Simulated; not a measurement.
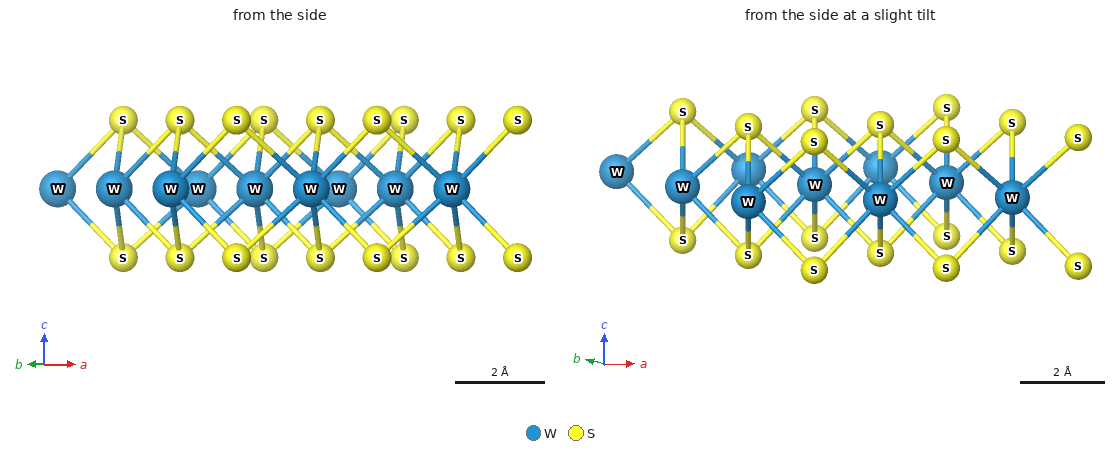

A ball-and-stick picture of a periodic sheet, seen from the side and from the side at a slight tilt. The surface normal points up in side views; the vacuum is left out. 3×3 cells are drawn in the plane, with atoms at the edges repeated.

The cell holds 1 W, 2 S.

Q: What do the upper and lower surfaces expose?

A: The top face ends in S, the bottom face in S. The two faces are alike.

Q: How far apart are the outermost atoms along the normal?

A: About 3.1 Å from the lowest to the highest atom.

Q: Write the layer sequence, upper face first.

A: Three planes: S / W / S.

Q: What does the bonding look like?

A: About every W there are six S in a trigonal prismatic arrangement at about 2.3 to 2.5 Å. S bonds to three W in a trigonal pyramidal arrangement at about 2.3 to 2.5 Å. Not all metal-metal contacts are counted. The bonds build WS2 layers parallel to the surface.

The cell started as a structure listed in the Materials Project. The cell was then strained or its atoms displaced on purpose. It was the input of a calculation with the program.

At this level of theory the run's own cell isn't at rest (forces up to 0.8 eV/Å), so its distances can differ from those at equilibrium, the more so the softer the solid.

The PBEsol single point behind this (3 atoms in its input) took 25 s (wall time) on one thread of Intel Xeon 6975P-C (Granite Rapids), with a peak memory of 0.61 GiB. Command: `dft run input.yaml --threads 1 --pin off --max-ram 2560MiB --backend cpu --events-out ev --progress --plain --runs-dir out`. The host was shared, and the program was a development build.
